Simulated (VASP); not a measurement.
# NaCl: geometry relaxation (part 1 of 2)

NaCl (Pm-3m, 2 atoms in the cell), computed with Kohn-Sham DFT of a periodic cell, LDA, VASP PAW LDA potentials, recommended, no spin polarisation (VASP 6.6.1).

The structure derives from a Materials Project entry.

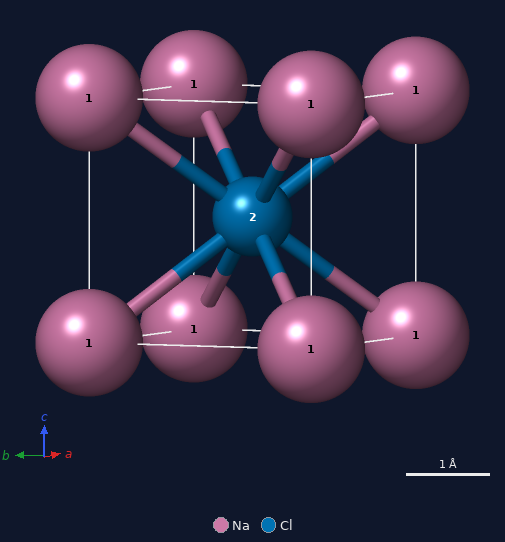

*The structure as given in the input (ball-and-stick view of the cell of the calculation, seen at an oblique angle; atoms are numbered from 1 in the order of the input).*

Results in brief

- outcome: converged
- space group (tolerance 0.01 Å): Pm-3m (221)
- electrons treated: 14
- free energy: −6.2817 eV
- Fermi energy: 5.124 eV
- gap on the k-point mesh: 4.44 eV
- pressure: 32.01 GPa
- final volume: 26.24 Å³
- largest force (length of the vector) at the end: under 0.001 eV/Å
- final cell: a = 2.972 Å, b = 2.972 Å, c = 2.972 Å, α = 90.00°, β = 90.00°, γ = 90.00°
- hardware: 1 thread of Intel Xeon (Granite Rapids), 64 GiB of memory available, shared host
- wall time: 4.7 s
- peak memory: 0.13 GiB

Points of doubt noted for this run: lda forms differ. The cell was relaxed to the target pressure of the input; what is minimised is then the enthalpy E + pV.

INCAR
```
PREC = Accurate
ENCUT = 600
EDIFF = 1E-6
ISMEAR = 0
SIGMA = 0.02
LREAL = F
LASPH = T
NELM = 100
ALGO = Normal
ISIF = 3
LWAVE = F
LCHARG = F
GGA = CA
IBRION = 2
NSW = 100
EDIFFG = -0.002
PSTRESS = 320.0
```

KPOINTS
```
Automatic mesh
0
Gamma
  8 8 8
```

POSCAR
```
NaCl
1.0
    2.9705070363      0.0000000000      0.0000000000
    0.0000000000      2.9705070363      0.0000000000
    0.0000000000      0.0000000000      2.9705070363
Na Cl
1 1
Direct
    0.0000000000      0.0000000000      0.0000000000
    0.5000000000      0.5000000000      0.5000000000
```

Launched with:
```bash
cat potpaw_LDA.64/Na_pv/POTCAR potpaw_LDA.64/Cl/POTCAR > POTCAR
mpirun -np 1 vasp_std > vasp.out
```

OSZICAR
```
N       E                     dE             d eps       ncg     rms          rms(c)
DAV:   1     0.101700974619E+03    0.10170E+03   -0.82892E+03   770   0.162E+03
DAV:   2     0.305546222498E+00   -0.10140E+03   -0.95062E+02   862   0.337E+02
DAV:   3    -0.641226830868E+01   -0.67178E+01   -0.66333E+01   896   0.811E+01
DAV:   4    -0.653792481626E+01   -0.12566E+00   -0.12550E+00   944   0.105E+01
DAV:   5    -0.653969618238E+01   -0.17714E-02   -0.17713E-02   944   0.125E+00    0.465E+00
DAV:   6    -0.632205205736E+01    0.21764E+00   -0.32711E-01  1029   0.647E+00    0.323E+00
DAV:   7    -0.627926694105E+01    0.42785E-01   -0.11831E-01  1022   0.343E+00    0.151E+00
DAV:   8    -0.627589151694E+01    0.33754E-02   -0.62647E-03   938   0.102E+00    0.146E-01
DAV:   9    -0.627585931002E+01    0.32207E-04   -0.16607E-04  1018   0.237E-01    0.399E-02
DAV:  10    -0.627585612956E+01    0.31805E-05   -0.17195E-05  1052   0.892E-02    0.774E-03
DAV:  11    -0.627585590993E+01    0.21963E-06   -0.38060E-06   857   0.362E-02
   1 F= -.10406815E+01 E0= -.10406815E+01  d E =-.104068E+01
       N       E                     dE             d eps       ncg     rms          rms(c)
DAV:   1    -0.628888962274E+01   -0.13033E-01   -0.99002E-03   887   0.173E+00    0.140E-01
DAV:   2    -0.628856141398E+01    0.32821E-03   -0.45269E-04   851   0.278E-01    0.597E-02
DAV:   3    -0.628847993838E+01    0.81476E-04   -0.16759E-04   899   0.165E-01    0.258E-02
DAV:   4    -0.628847285824E+01    0.70801E-05   -0.62658E-06   851   0.301E-02    0.282E-03
DAV:   5    -0.628847270334E+01    0.15490E-06   -0.67821E-07   478   0.749E-03
   2 F= -.10406734E+01 E0= -.10406734E+01  d E =0.810291E-05
       N       E                     dE             d eps       ncg     rms          rms(c)
DAV:   1    -0.628179970496E+01    0.66732E-02   -0.28935E-03   875   0.927E-01    0.761E-02
DAV:   2    -0.628170369673E+01    0.96008E-04   -0.13264E-04   860   0.151E-01    0.322E-02
DAV:   3    -0.628168000987E+01    0.23687E-04   -0.49093E-05   887   0.890E-02    0.139E-02
DAV:   4    -0.628167794492E+01    0.20650E-05   -0.16571E-06   546   0.161E-02    0.139E-03
DAV:   5    -0.628167791098E+01    0.33943E-07   -0.23722E-07   442   0.606E-03
   3 F= -.10406966E+01 E0= -.10406966E+01  d E =-.150875E-04
```

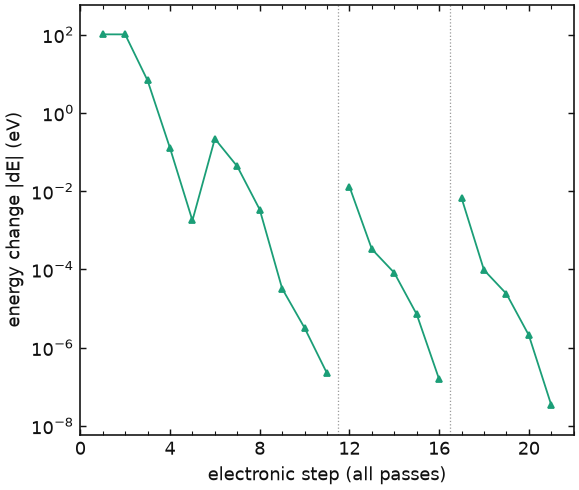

*Convergence of the self-consistent field: energy change |dE| against the electronic step. Each stretch between dotted lines is the SCF of one geometry step of a relaxation.*

The 3 ionic steps take 5 to 11 electronic steps each. The density is held fixed in the first few steps, and dE rises again when its update begins.

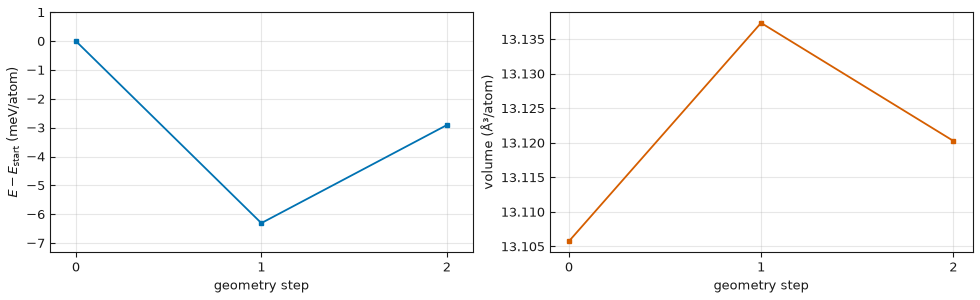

*Progress of the relaxation, step by step (steps are counted from 0).*

No atom moves by more than 0.005 Å relative to the cell. The energy falls by 2.9 meV per atom in 2 geometry steps. All forces vanish by symmetry, so only the cell relaxes.

Parts of OUTCAR
```
PREC = Accurate
   ENCUT = 600
   EDIFF = 1E-6
   ISMEAR = 0
   LREAL = F
   LASPH = T
   NELM = 100
   ISIF = 3
   GGA = CA
   IBRION = 2
   NSW = 100
   EDIFFG = -0.002
   PSTRESS = 320.0

 ion  position               nearest neighbor table
   1  0.000  0.000  0.000-   2 2.57   2 2.57   2 2.57   2 2.57   2 2.57   2 2.57   2 2.57   2 2.57

   2  0.500  0.500  0.500-   1 2.57   1 2.57   1 2.57   1 2.57   1 2.57   1 2.57   1 2.57   1 2.57

  LATTYP: Found a simple cubic cell.
 ALAT       =     2.9705070363

  Lattice vectors:

 A1 = (   2.9705070363,   0.0000000000,   0.0000000000)
 A2 = (   0.0000000000,   2.9705070363,   0.0000000000)
 A3 = (   0.0000000000,   0.0000000000,   2.9705070363)

Analysis of symmetry for initial positions (statically):
=====================================================================
 Subroutine PRICEL returns:
 Original cell was already a primitive cell.

 Routine SETGRP: Setting up the symmetry group for a
 simple cubic supercell.

 Subroutine GETGRP returns: Found 48 space group operations
 (whereof 48 operations were pure point group operations)
 out of a pool of 48 trial point group operations.

The static configuration has the point symmetry O_h .

Analysis of symmetry for dynamics (positions and initial velocities):
=====================================================================
 Subroutine PRICEL returns:
 Original cell was already a primitive cell.

 Routine SETGRP: Setting up the symmetry group for a
 simple cubic supercell.

 Subroutine GETGRP returns: Found 48 space group operations
 (whereof 48 operations were pure point group operations)
 out of a pool of 48 trial point group operations.

The dynamic configuration has the point symmetry O_h .

 Subroutine INISYM returns: Found 48 space group operations
 (whereof 48 operations are pure point group operations),
 and found     1 'primitive' translations

----------------------------------------------------------------------------------------

                                     Primitive cell

  volume of cell :      26.2115

  direct lattice vectors                    reciprocal lattice vectors
     2.970507036  0.000000000  0.000000000     0.336642865  0.000000000  0.000000000
     0.000000000  2.970507036  0.000000000     0.000000000  0.336642865  0.000000000
     0.000000000  0.000000000  2.970507036     0.000000000  0.000000000  0.336642865

  length of vectors
     2.970507036  2.970507036  2.970507036     0.336642865  0.336642865  0.336642865

  position of ions in fractional coordinates (direct lattice)
     0.000000000  0.000000000  0.000000000
     0.500000000  0.500000000  0.500000000

  ion indices of the primitive-cell ions
   primitive index   ion index
                 1           1
                 2           2

----------------------------------------------------------------------------------------

 KPOINTS: Automatic mesh

Automatic generation of k-mesh.
 Grid dimensions read from file:
 generate k-points for:    8    8    8

 Generating k-lattice:

  Cartesian coordinates                     Fractional coordinates (reciprocal lattice)
     0.042080358  0.000000000  0.000000000     0.125000000  0.000000000  0.000000000
     0.000000000  0.042080358  0.000000000     0.000000000  0.125000000  0.000000000
     0.000000000  0.000000000  0.042080358     0.000000000  0.000000000  0.125000000

  Length of vectors
     0.042080358  0.042080358  0.042080358

  Shift w.r.t. Gamma in fractional coordinates (k-lattice)
     0.000000000  0.000000000  0.000000000

 Subroutine IBZKPT returns following result:
 ===========================================

 Found     35 irreducible k-points:

 Following reciprocal coordinates:
            Coordinates               Weight
  0.000000  0.000000  0.000000      1.000000
  0.125000  0.000000  0.000000      6.000000
  0.250000  0.000000  0.000000      6.000000
  0.375000  0.000000  0.000000      6.000000
  0.500000  0.000000  0.000000      3.000000
  0.125000  0.125000  0.000000     12.000000
  0.250000  0.125000  0.000000     24.000000
  0.375000  0.125000  0.000000     24.000000
  0.500000  0.125000  0.000000     12.000000
  0.250000  0.250000  0.000000     12.000000
  0.375000  0.250000  0.000000     24.000000
  0.500000  0.250000  0.000000     12.000000
  0.375000  0.375000  0.000000     12.000000
  0.500000  0.375000  0.000000     12.000000
  0.500000  0.500000  0.000000      3.000000
  0.125000  0.125000  0.125000      8.000000
  0.250000  0.125000  0.125000     24.000000
  0.375000  0.125000  0.125000     24.000000
  0.500000  0.125000  0.125000     12.000000
  0.250000  0.250000  0.125000     24.000000
  0.375000  0.250000  0.125000     48.000000
  0.500000  0.250000  0.125000     24.000000
  0.375000  0.375000  0.125000     24.000000
  0.500000  0.375000  0.125000     24.000000
 [... further k-points ...]
   k-points           NKPTS =     35   k-points in BZ     NKDIM =     35   number of bands    NBANDS=     11
   number of dos      NEDOS =    301   number of ions     NIONS =      2
   total plane-waves  NPLWV =  13824
   dimension x,y,z NGX =    24 NGY =   24 NGZ =   24
   dimension x,y,z NGXF=    48 NGYF=   48 NGZF=   48
   ions per type =               1   1
   NGX,Y,Z   is equivalent  to a cutoff of  13.43, 13.43, 13.43 a.u.
   NGXF,Y,Z  is equivalent  to a cutoff of  26.86, 26.86, 26.86 a.u.
 SYSTEM =  unknown system
   PREC   = accura    normal or accurate (medium, high low for compatibility)
   ISTART =      0    job   : 0-new  1-cont  2-samecut
   ICHARG =      2    charge: 1-file 2-atom 10-const
   ISPIN  =      1    spin polarized calculation?
   LNONCOLLINEAR =      F non collinear calculations
   LSORBIT =      F    spin-orbit coupling
   LASPH  =      T    aspherical Exc in radial PAW
   ENCUT  =  600.0 eV  44.10 Ry    6.64 a.u.   5.93  5.93  5.93*2*pi/ulx,y,z
   NELM   =    100;   NELMIN=  2; NELMDL= -5     # of ELM steps
   EDIFF  = 0.1E-05   stopping-criterion for ELM
   LREAL  =      F    real-space projection
   EDIFFG = -.2E-02   stopping-criterion for IOM
   NSW    =    100    number of steps for IOM
   IBRION =      2    ionic relax: 0-MD 1-quasi-New 2-CG
   NFREE  =      1    steps in history (QN), initial steepest desc. (CG)
   ISIF   =      3    stress and relaxation
   ISYM   =      2    0-nonsym 1-usesym 2-fastsym
   POTIM  = 0.5000    time-step for ionic-motion
   TEBEG  =    0.0;   TEEND  =   0.0 temperature during run
   PSTRESS=  320.0 pullay stress
   NELECT =      14.0000    total number of electrons
   NUPDOWN=      -1.0000    fix difference up-down
   EMIN   =  10.00;   EMAX   =-10.00  energy-range for DOS
   EFERMI =   0.00;   METHOD = LEGACY
   ISMEAR =     0;   SIGMA  =   0.02  broadening in eV -4-tet -1-fermi 0-gaus
   EFERMI_NEDOS =   21; number of points for ismear=-14 and -15
   IALGO  =     38    algorithm
   IMIX   =      4    mixing-type and parameters
     AMIX     =   0.40;   BMIX     =  1.00
     AMIX_MAG =   1.60;   BMIX_MAG =  1.00
  volume/ion in A,a.u.               =      13.11        88.44
  Fermi-wavevector in a.u.,A,eV,Ry     =   1.328272  2.510070 24.004837  1.764306
  Thomas-Fermi vector in A             =   2.457522
   LORBIT       =      0    0 simple, 1 ext, 2 COOP (PROOUT), +10 PAW based schemes
   GGA     = CA    functional components
   LHFCALC =     F    Hartree Fock is set to
   AEXX    =    0.0000 exact exchange contribution
   IVDW    =     0    specifies the selected vdW correction
   LEPSILON=     F    determine dielectric tensor
   LRPA    =     F    only Hartree local field effects (RPA)
 conjugate gradient relaxation of ions
 non-spin polarized calculation
 Gauss-broadening in eV      SIGMA  =   0.02
  energy-cutoff  :      600.00
  volume of cell :       26.21
```
